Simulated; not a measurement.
# Ge_Li in LiF (Fm-3m), charge +2

Aim: the structure, spin and electronic states of Ge_Li in LiF (Fm-3m) with charge +2. The model is a cell of 54 host atoms with 1 Li taken out and 1 Ge put in.

Program: an electronic-structure code. Level of theory: plane-wave PAW DFT, PBEsol; relaxation and single points of a defect supercell at fixed charge in a uniform background. Results are calculated unless marked as measured.

### 1. Set-up

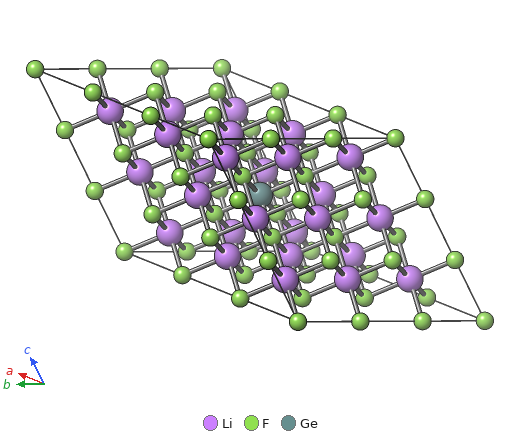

The starting structure, seen from a free direction (lithium purple, fluorine green, germanium teal). Bonds to atoms that aren't drawn are left out. Some periodic images of atoms are drawn too.

The cell holds 54 atoms: 26 Li, 27 F and 1 Ge. Its edges and angles: a = 8.499 Å, b = 8.499 Å, c = 8.499 Å, α = 60.0°, β = 60.0°, γ = 60.0°. It derives from LiF (space group Fm-3m). Nearest the centre at fractional (0.667, 0.667, 0.333): Ge51 at 0.00 Å, F28 at 2.00 Å, F34 at 2.00 Å, F32 at 2.00 Å, F44 at 2.00 Å, F46 at 2.00 Å, F50 at 2.00 Å, Li13 at 2.83 Å. The cell carries charge +2.

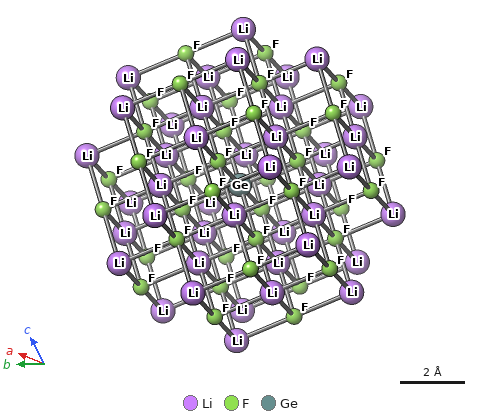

The atoms within 5 Å of the centre.

The host's dielectric constants go in as inputs: 2.09 for the electrons alone, 9.46 with the ions, from a response run on this crystal (DFPT, PBEsol) at that run's own cell.

The cell's shortest repeat is 8.5 Å.

The run is spin-polarised, with the moment locked to 1 μB.

### 2. Relaxation, PBEsol

Each atom starts 0.05 Å or so off its site in a random direction: a symmetric start keeps its symmetry, and would miss off-centre moves and Jahn–Teller distortions. Forces are taken at one point at (¼, ¼, ¼). The cell holds 2 electrons fewer than the neutral one, with a uniform background that keeps it neutral on the whole. The electron count is odd, so at least one spin is unpaired; this run locks the moment at 1 μB.

qp2_M1.relax/input.yaml reads:

```yaml
crystal:
  lattice:
    - [0.0, 6.00988155, 6.00988155]
    - [6.00988155, 0.0, 6.00988155]
    - [6.00988155, 6.00988155, 0.0]
  atoms:
    - { symbol: Li, position: [0.0, 0.0, 0.0] }
    - { symbol: F, position: [0.16666667, 0.16666667, 0.16666667] }
    - { symbol: Li, position: [0.0, 0.0, 0.33333333] }
    - { symbol: F, position: [0.16666667, 0.16666667, 0.5] }
    - { symbol: Li, position: [0.0, 0.0, 0.66666667] }
    - { symbol: F, position: [0.16666667, 0.16666667, 0.83333333] }
    - { symbol: Li, position: [0.0, 0.33333333, 0.0] }
    - { symbol: F, position: [0.16666667, 0.5, 0.16666667] }
    - { symbol: Li, position: [0.0, 0.33333333, 0.33333333] }
    - { symbol: F, position: [0.16666667, 0.5, 0.5] }
    - { symbol: Li, position: [0.0, 0.33333333, 0.66666667] }
    - { symbol: F, position: [0.16666667, 0.5, 0.83333333] }
    - { symbol: Li, position: [0.0, 0.66666667, 0.0] }
    - { symbol: F, position: [0.16666667, 0.83333333, 0.16666667] }
    - { symbol: Li, position: [0.0, 0.66666667, 0.33333333] }
    - { symbol: F, position: [0.16666667, 0.83333333, 0.5] }
    - { symbol: Li, position: [0.0, 0.66666667, 0.66666667] }
    - { symbol: F, position: [0.16666667, 0.83333333, 0.83333333] }
    - { symbol: Li, position: [0.33333333, 0.0, 0.0] }
    - { symbol: F, position: [0.5, 0.16666667, 0.16666667] }
    - { symbol: Li, position: [0.33333333, 0.0, 0.33333333] }
    - { symbol: F, position: [0.5, 0.16666667, 0.5] }
    - { symbol: Li, position: [0.33333333, 0.0, 0.66666667] }
    - { symbol: F, position: [0.5, 0.16666667, 0.83333333] }
    - { symbol: Li, position: [0.33333333, 0.33333333, 0.0] }
    - { symbol: F, position: [0.5, 0.5, 0.16666667] }
    - { symbol: Li, position: [0.33333333, 0.33333333, 0.33333333] }
    - { symbol: F, position: [0.5, 0.5, 0.5] }
    - { symbol: Li, position: [0.33333333, 0.33333333, 0.66666667] }
    - { symbol: F, position: [0.5, 0.5, 0.83333333] }
    - { symbol: Li, position: [0.33333333, 0.66666667, 0.0] }
    - { symbol: F, position: [0.5, 0.83333333, 0.16666667] }
    - { symbol: Li, position: [0.33333333, 0.66666667, 0.33333333] }
    - { symbol: F, position: [0.5, 0.83333333, 0.5] }
    - { symbol: Li, position: [0.33333333, 0.66666667, 0.66666667] }
    - { symbol: F, position: [0.5, 0.83333333, 0.83333333] }
    - { symbol: Li, position: [0.66666667, 0.0, 0.0] }
    - { symbol: F, position: [0.83333333, 0.16666667, 0.16666667] }
    - { symbol: Li, position: [0.66666667, 0.0, 0.33333333] }
    - { symbol: F, position: [0.83333333, 0.16666667, 0.5] }
    - { symbol: Li, position: [0.66666667, 0.0, 0.66666667] }
    - { symbol: F, position: [0.83333333, 0.16666667, 0.83333333] }
    - { symbol: Li, position: [0.66666667, 0.33333333, 0.0] }
    - { symbol: F, position: [0.83333333, 0.5, 0.16666667] }
    - { symbol: Li, position: [0.66666667, 0.33333333, 0.33333333] }
    - { symbol: F, position: [0.83333333, 0.5, 0.5] }
    - { symbol: Li, position: [0.66666667, 0.33333333, 0.66666667] }
    - { symbol: F, position: [0.83333333, 0.5, 0.83333333] }
    - { symbol: Li, position: [0.66666667, 0.66666667, 0.0] }
    - { symbol: F, position: [0.83333333, 0.83333333, 0.16666667] }
    - { symbol: Ge, position: [0.66666667, 0.66666667, 0.33333333] }
    - { symbol: F, position: [0.83333333, 0.83333333, 0.5] }
    - { symbol: Li, position: [0.66666667, 0.66666667, 0.66666667] }
    - { symbol: F, position: [0.83333333, 0.83333333, 0.83333333] }
  host:
    repeats: [3, 3, 3]
    atoms:
      - { symbol: Li, position: [0.0, 0.0, 0.0] }
      - { symbol: F, position: [0.5, 0.5, 0.5] }
total_charge: 2
basis:
  ecutwfc: 420
  xc_grid: 2
hamiltonian:
  xc: pbesol
  pseudopotentials: { kind: paw, paw: { folder: soft_1 }, xc_functional: pbe }
kpoints:
  mp_grid: { grid: [1, 1, 1], shift: [0.25, 0.25, 0.25] }
magnetization:
  spin_polarized: true
  initial_magnetization: 1
  spin_locking: { lock_magnetization: hard }
scf:
  occupations: { method: fixed }
  max_iter: 60
output:
  forces: true
  charged_corrections:
    epsilon: 2.09
    static_epsilon: 9.46
    defect_position: [0.666667, 0.666667, 0.333333]
relax:
  f_tol: 0.02
  max_steps: 80
  random_displacement: { amplitude: 0.05, seed: 9435 }
checkpoint:
  write: "../qp2_M1.relax.run"
  compress: false
  write_wavefunctions: true
  write_every: 100000
```

Run with:

```
$ dft run input.yaml --threads 4 --pin off --max-ram 7536MiB --backend cpu --events-out ev --progress --plain --runs-dir out
```

Numbers of over 12 decimals in the logs are rounded to 6 here.

Output:

```text
[... repeated set-up lines and file paths are left out, and long positions are rounded to six places ...]
Engine: dft, aarch64-unknown-linux-gnu
Pseudopotentials: kind: paw
Pseudopotential: Li, paw, valence charge 3, recommended cutoff 420 eV (normal), soft_1/Li.paw
Pseudopotential: F, paw, valence charge 7, recommended cutoff 420 eV (normal), soft_1/F.paw
Pseudopotential: Ge, paw, valence charge 14, recommended cutoff 420 eV (normal), soft_1/Ge.paw
Functional definition: PBEsol
  exchange = pbesol_x
  correlation = pbesol_c
Crystal: 54 atoms, lattice volume = 434.138 Å³
Basis set: ecut = 420 eV, 8441 PW (Γ), exchange–correlation on 120×120×120 points (8 copies of the dense FFT grid, shifted against one another)
Bands: 194, of which v1, the nominal top of the filled ones, is band 140 counted from 1 (139 counted from 0)
Symmetry: 1 space group operations
k-points: 1
Non-local potential: Li, projectors of the file, l = 0: 3, l = 1: 2, l = 2: 1
Non-local potential: F, projectors of the file, l = 0: 2, l = 1: 2, l = 2: 1
Non-local potential: Ge, projectors of the file, l = 0: 2, l = 1: 2, l = 2: 3, l = 3: 1
PAW form: soft (Blöchl's): semilocal exchange-correlation on the pseudo side does not see the compensation charge
PAW frozen core: F, regenerated for the run's functional, and the local potential with it (the file was generated under x = pbe(κ = 0.804, μ = 0.219515), c = pbe(β = 0.066725))
PAW frozen core: Ge, regenerated for the run's functional, and the local potential with it (the file was generated under x = pbe(κ = 0.804, μ = 0.219515), c = pbe(β = 0.066725))
PAW one-centre angular grid: Li, 110 points (default); XC on 64 Gauss nodes
PAW one-centre angular grid: F, 110 points (default); XC on 64 Gauss nodes
PAW one-centre angular grid: Ge, 590 points (default); XC on 64 Gauss nodes
Initial density: superposition of atomic densities (chi_scale 0.1, normalization cell, long waves kept (reshape's long-wave potential 0.55 eV rms))
Starting moments: Σ|m| = 1 μB on 54 of 54 sites
Initial wavefunctions: pseudopotential atomic-orbital guess
Functional: x = pbesol(κ = 0.804, μ = 0.123457), c = pbesol(β = 0.046)
SCF iter   1: F=—  HF=-31232.849069 eV  |F-HF|=—  |Δ(HF+E_count)|=         —  Δρ=4.72e-2 (↑3.96e-2 ↓4.72e-2)  dr2=2.01e1  dr2_m=2.53e-1  M=1.000 μB ∫|m|=1.076 μB  β_m=0.30  ethr=3.10e-3  ⟨swp⟩=4.0  Hψ=1221  notcnv=0  defer=102
preconditioner: auto → Resta (q_TF=auto, 2.534 Å⁻¹)  ε∞=2.9  [insulator: Δε(μ)=1.585 eV  Ē_g=19.283 eV  n_scr=112 (ndim 8)  ℏωp=26.3 eV  f_vac=0.000  ε∞_Penn≈2.9]
spin=Collinear: Resta preconditioning applied to the charge; magnetization (m = ρ↑ − ρ↓) channel mixes plain (no charge-response kernel on spin).
SCF iter   2: F=—  HF=-31230.898003 eV  |F-HF|=—  |Δ(HF+E_count)|=    1.95e0  Δρ=3.15e-2 (↑2.68e-2 ↓3.15e-2)  dr2=8.24e0  dr2_m=1.38e-1  M=1.000 μB ∫|m|=1.092 μB  β_m=0.53  ethr=3.10e-3  ⟨swp⟩=2.5  Hψ=639  notcnv=0  defer=102
SCF iter   3: F=—  HF=-31230.684569 eV  |F-HF|=—  |Δ(HF+E_count)|=   2.13e-1  Δρ=9.47e-3 (↑7.75e-3 ↓9.47e-3)  dr2=9.32e-1  dr2_m=1.14e-2  M=1.000 μB ∫|m|=1.124 μB  β_m=0.57  ethr=2.95e-3  ⟨swp⟩=2.5  Hψ=523  notcnv=0  defer=101
SCF iter   4: F=—  HF=-31230.647786 eV  |F-HF|=—  |Δ(HF+E_count)|=   3.68e-2  Δρ=2.06e-3 (↑2.06e-3 ↓1.81e-3)  dr2=3.77e-2  dr2_m=4.02e-4  M=1.000 μB ∫|m|=1.143 μB  β_m=0.75  ethr=3.34e-4  ⟨swp⟩=2.5  Hψ=580  notcnv=0  defer=105
SCF iter   5: F=—  HF=-31230.677311 eV  |F-HF|=—  |Δ(HF+E_count)|=   2.95e-2  Δρ=1.04e-3 (↑9.84e-4 ↓1.04e-3)  dr2=1.10e-2  dr2_m=3.03e-5  M=1.000 μB ∫|m|=1.144 μB  β_m=0.72  ethr=1.35e-5  ⟨swp⟩=3.0  Hψ=579  notcnv=0  defer=105
SCF iter   6: F=—  HF=-31230.676447 eV  |F-HF|=—  |Δ(HF+E_count)|=   8.65e-4  Δρ=2.90e-4 (↑2.66e-4 ↓2.90e-4)  dr2=8.22e-4  dr2_m=7.72e-6  M=1.000 μB ∫|m|=1.145 μB  β_m=0.66  ethr=3.94e-6  ⟨swp⟩=3.0  Hψ=520  notcnv=0  defer=105
SCF iter   7: F=—  HF=-31230.676976 eV  |F-HF|=—  |Δ(HF+E_count)|=   5.29e-4  Δρ=8.78e-5 (↑8.78e-5 ↓7.88e-5)  dr2=9.01e-5  dr2_m=1.58e-6  M=1.000 μB ∫|m|=1.145 μB  β_m=0.79  ethr=2.95e-7  ⟨swp⟩=2.0  Hψ=568  notcnv=0  defer=105
SCF iter   8: F=—  HF=-31230.677041 eV  |F-HF|=—  |Δ(HF+E_count)|=   6.51e-5  Δρ=4.33e-5 (↑4.02e-5 ↓4.33e-5)  dr2=2.13e-5  dr2_m=1.01e-7  M=1.000 μB ∫|m|=1.145 μB  β_m=0.72  ethr=3.23e-8  ⟨swp⟩=2.0  Hψ=483  notcnv=0  defer=105
SCF iter   9: F=-31230.677037 eV  HF=-31230.677038 eV  |F-HF|=8.15e-7  |Δ(HF+E_count)|=   2.93e-6  Δρ=9.52e-6 (↑8.75e-6 ↓9.52e-6)  dr2=1.24e-6  dr2_m=7.72e-9  M=1.000 μB ∫|m|=1.145 μB  ethr=3.58e-9  ⟨swp⟩=3.0  Hψ=902  notcnv=0
SCF 1 converged in 9 iterations: F = -31230.677037 eV  dr2 = 1.24e-6
  greatest PAW one-centre occupation: 1.000 electrons in one spin orbital (limit 2), on the Li atom at site 20 (counted from 0), in its partial waves of l = 0
relax step   1: F+E_penalty+E_count = -31230.67703744 eV  Δ(F+E_penalty+E_count) = +0.000e0 eV  max|allowed force component| = 1.230e0 eV/Å  Δτ_max = 0.0000 Å  (9 SCF iters, dr2 threshold 1.00e-5 eV, accepted)
[... the SCF cycles and remarks between the steps are left out from here to the last step ...]
relax step   2: F+E_penalty+E_count = -31232.08481279 eV  Δ(F+E_penalty+E_count) = -1.408e0 eV  max|allowed force component| = 6.929e-1 eV/Å  Δτ_max = 0.0875 Å  (5 SCF iters, dr2 threshold 9.45e-5 eV, accepted)
relax step   3: F+E_penalty+E_count = -31232.64582257 eV  Δ(F+E_penalty+E_count) = -5.610e-1 eV  max|allowed force component| = 1.702e-1 eV/Å  Δτ_max = 0.0967 Å  (6 SCF iters, dr2 threshold 3.00e-5 eV, accepted)
relax step   4: F+E_penalty+E_count = -31232.68483582 eV  Δ(F+E_penalty+E_count) = -3.901e-2 eV  max|allowed force component| = 8.040e-3 eV/Å  Δτ_max = 0.0605 Å  (7 SCF iters, dr2 threshold 1.81e-6 eV, accepted)
iter 1 solved again at ethr=1.16e-10 eV; its pass at ethr=3.10e-3 eV (dr2=3.25e-7 eV) is discarded
SCF iter   1: F=—  HF=-31232.684836 eV  |F-HF|=—  |Δ(HF+E_count)|=         —  Δρ=5.86e-6 (↑5.86e-6 ↓5.80e-6)  dr2=3.25e-7  dr2_m=2.16e-9  M=1.000 μB ∫|m|=1.141 μB  β_m=0.30  ethr=1.16e-10  ⟨swp⟩=1.0  Hψ=902  notcnv=0  defer=100
SCF iter   2: F=—  HF=-31232.684836 eV  |F-HF|=—  |Δ(HF+E_count)|=   4.41e-8  Δρ=3.20e-6 (↑3.20e-6 ↓3.10e-6)  dr2=1.04e-7  dr2_m=1.19e-9  M=1.000 μB ∫|m|=1.141 μB  β_m=0.46  ethr=1.16e-10  ⟨swp⟩=2.0  Hψ=420  notcnv=0  defer=100
SCF iter   3: F=-31232.684836 eV  HF=-31232.684836 eV  |F-HF|=2.50e-8  |Δ(HF+E_count)|=   9.52e-8  Δρ=1.37e-6 (↑1.37e-6 ↓1.32e-6)  dr2=2.31e-8  dr2_m=2.07e-10  M=1.000 μB ∫|m|=1.141 μB  ethr=3.58e-11  ⟨swp⟩=3.0  Hψ=815  notcnv=0
SCF 5 converged in 3 iterations: F = -31232.684836 eV  dr2 = 2.31e-8
relax step   5: F+E_penalty+E_count = -31232.68483594 eV  Δ(F+E_penalty+E_count) = -1.195e-7 eV  max|allowed force component| = 8.034e-3 eV/Å  Δτ_max = 0.0000 Å  (3 SCF iters, accepted)
NSCF: frozen V_eff on 1 k-points
the band table was solved once a step of the walk had ended and its energy, with any forces and stress, was formed, with the checks that follow a solve (1832 applications of the Hamiltonian). They found nothing against the state; [...]
SCF converged after 3 iterations
Magnetization: 1.0000 μB (140.0000 up, 139.0000 down)
Absolute magnetization: 1.0482 μB (∫|ρ↑−ρ↓|, with the PAW one-centre terms)
Spin contamination: 0.0005 ħ² per cell (⟨S²⟩ above its minimum at these occupations)
Per-site moments (μB) at R_I (Å): [(0.00124961, 0.797895), (-0.000157601, 0.789242), (3.196227189574966e-5, 0.827736), [... 51 left out ...]
Free energy (F): -31232.684836 eV
Harris-Foulkes:  -31232.684836 eV  (|F-HF|=2.50e-8)
Internal energy: -31232.684836 eV  (E = F + TS)
E sigma→0 (E₀):  -31232.684836 eV
Fermi energy:    4.892796 (↑ 4.892796, ↓ 1.512191) eV
--- Per-component energies (eV) ---
  E_band       = -3175.274120
  E_kinetic    = 5881.386062
  E_local      = -19779.837402  (includes V_loc(G=0)·N_el)
  E_nonlocal   = 2076.936231
  E_hartree    = 7179.951884
  E_xc         = -2364.200617
  E_vxc        = -3027.321229  (∫ρ·V_xc dr)
  E_paw        = -7912.447645  (= ΣΔE_a)
  E_vpaw       = -2686.367478  (= ΣTr[D̂ρ^β])
  E_aug_tail   = 0.025523  (compensation charges beyond the density's cutoff)
  E_ewald      = -16316.562761
  E_core_change = 2.063890  (= ΣΔE_core)
  E_smearing   = -0.000000  (= −TS)
  E_closure    = -0.000000  (closes the sum)
  E_deformation_potential = 32.284154  (in the stress; not in F)
  Σ components = -31232.684836   (vs F -31232.684836, Δ=0.00e0)
--- Forces (eV/Å), atoms counted from 1 ---
  atom   1  Li    -0.00041331     0.00018958     0.00600195
  atom   2  F     -0.00106483    -0.00063570    -0.00112073
  [... 25 atoms left out ...]
  atom  28  F     -0.00284325    -0.00373119    -0.00277020
  [... 3 atoms left out ...]
  atom  32  F     -0.00541474    -0.00108878    -0.00353157
  [... 1 atom left out ...]
  atom  34  F     -0.00114259     0.00521410     0.00385329
  atom  35  Li    -0.00152111    -0.00089502     0.00219859
  [... 8 atoms left out ...]
  atom  44  F     -0.00803340    -0.00606872    -0.00509319
  [... 1 atom left out ...]
  atom  46  F      0.00382470     0.00297104     0.00525643
  atom  47  Li    -0.00013784     0.00049328    -0.00109311
  [... 2 atoms left out ...]
  atom  50  F      0.00662192     0.00799760     0.00043810
  atom  51  Ge     0.00441930     0.00230675     0.00216453
  [... 1 atom left out ...]
  atom  53  Li    -0.00014202     0.00000043     0.00088281
  [... 1 atom left out ...]
  max |Σ_I F_I| component: 6.11e-5 eV/Å
--- Charged-cell corrections in eV (Makov–Payne, q = +2.000 e, ε = 9.460) ---
  F (periodic)     = -31232.684836  (uncorrected; the corrections below are reported, never added to it)
  E_corr1          = +1.161237  (monopole, q²α_M/2εL)
  F Makov-Payne    = -31231.523599  (F + E_corr1; no measured alignment; for a localised charge, not one spread in a band: unchecked)
  no potential alignment in this run, which stands beside a crystal: run the host's input off dft write-host-input, and read the two finished runs by dft place-levels (neither reads a slab, a wire or a sheet, whose cell leaves a vacuum)
--- Band table (eV) ---
  k-point 0 ↑: bands = ["-38.5862", "-38.5725", "-38.5691", "-38.5686", [... 186 left out ...] "18.6702", "18.6912", "18.7850", "18.7867"]
  k-point 0 ↓: bands = ["-38.5860", "-38.5723", "-38.5690", "-38.5684", [... 186 left out ...] "18.6957", "18.7140", "18.8145", "18.8159"]
--- Relaxed structure (5 steps of the walk, 5 accepted, 0 SCFs on fresh bases) ---
  F+E_penalty+E_count = -31232.68483594 eV   max|allowed force component| = 8.034e-3 eV/Å
  atoms:
    - { symbol: Li, position: [0.005528, 0.005824, -0.005735] }
    - { symbol: F, position: [0.166422, 0.166794, 0.165294] }
    [... 25 atoms left out ...]
    - { symbol: F, position: [0.501625, 0.501981, 0.497967] }
    [... 3 atoms left out ...]
    - { symbol: F, position: [0.501521, 0.831540, 0.168495] }
    [... 1 atom left out ...]
    - { symbol: F, position: [0.501554, 0.831745, 0.498258] }
    - { symbol: Li, position: [0.316068, 0.666710, 0.683821] }
    [... 8 atoms left out ...]
    - { symbol: F, position: [0.831044, 0.502133, 0.168697] }
    [... 1 atom left out ...]
    - { symbol: F, position: [0.831094, 0.502130, 0.498155] }
    - { symbol: Li, position: [0.666474, 0.316556, 0.683572] }
    [... 2 atoms left out ...]
    - { symbol: F, position: [0.831213, 0.831633, 0.168431] }
    - { symbol: Ge, position: [0.666268, 0.666888, 0.333321] }
    [... 1 atom left out ...]
    - { symbol: Li, position: [0.666400, 0.666838, 0.683526] }
    [... 1 atom left out ...]
```

Elapsed: 27 s, on 4 threads of Arm Neoverse V2, shared host; peak memory 1.3 GiB.

Step by step:

```
step  energy less that of the first step (eV)  largest force component (eV/Å)
   1                                   0.0000                          1.2296
   2                                  -1.4078                          0.6929
   3                                  -1.9688                          0.1702
   4                                  -2.0078                          0.0080
   5                                  -2.0078                          0.0080
```

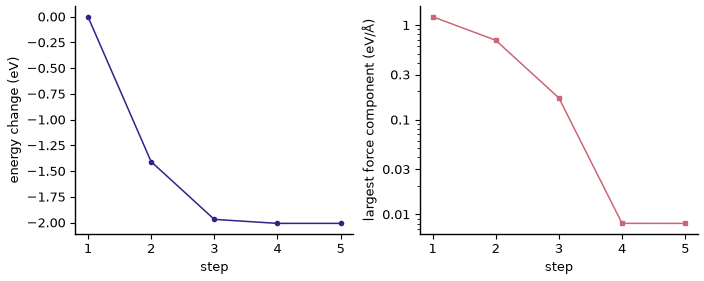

Energy and largest force along the relaxation.

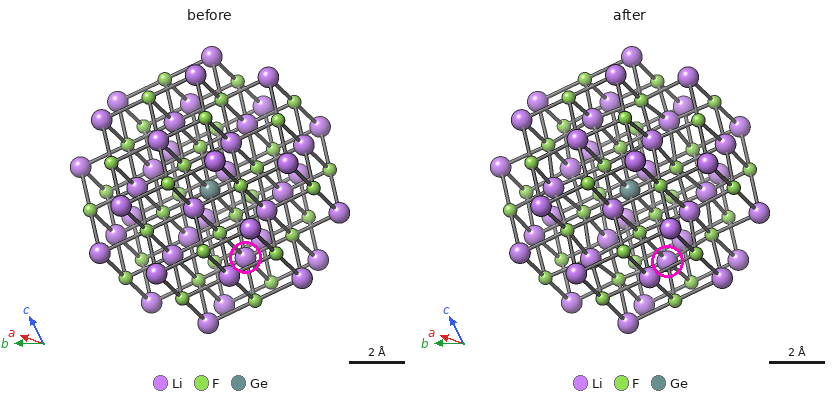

Before and after: the atoms that start within 5 Å of the centre. Li49, which moves most, is ringed if it is among them.

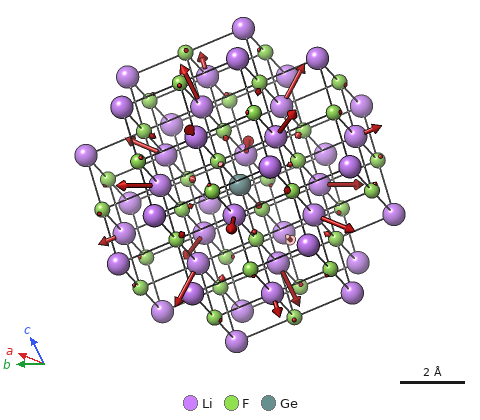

Displacements in the relaxation from the typed sites near the centre, exaggerated; the longest in the cell stands for 0.15 Å.

The atoms that moved most (Å, from the sites as typed, ahead of the random displacement):

```
atom      dx      dy      dz  length
Li49  -0.103  -0.103   0.000   0.145
Li35   0.103   0.001  -0.103   0.145
Li37   0.000  -0.102   0.103   0.145
Li39   0.102   0.000   0.102   0.144
Li21   0.102  -0.102   0.001   0.144
Li33   0.000  -0.102  -0.102   0.144
Li45  -0.103   0.000  -0.101   0.144
Li15   0.001   0.103   0.100   0.144
```

The largest force component ends at 0.0080 eV/Å, within the tolerance of 0.02 eV/Å. The energy fell by 2.01 eV, counted from the randomly displaced start.

Neighbours of Ge51 at the end:

```
atom  distance (Å)
 F44         1.980
 F28         1.981
 F32         1.981
 F46         1.981
 F50         1.981
 F34         1.982
Li21         2.976
Li33         2.976
Li13         2.977
Li53         2.977
Li37         2.977
Li47         2.977
Li45         2.977
Li39         2.977
 Li9         2.978
Li35         2.978
```

[end of part 1 of 2]

[Logs are printed without paths, hosts, clocks, repeated set-up lines and the standing remarks that a program may print on its own settings, such as how far it seeks lower states.]

[Hosts, paths, dates, database ids (printed as entryN), source tags and the programs' standing remarks are cut or masked in the printed files.]

[A defect's name tells the site on which it was built; relaxed atoms can leave that site.]

[For some hosts the program warned that the k-mesh of the response run may be too coarse for force constants and the static dielectric constant; such warnings are not shown here.]
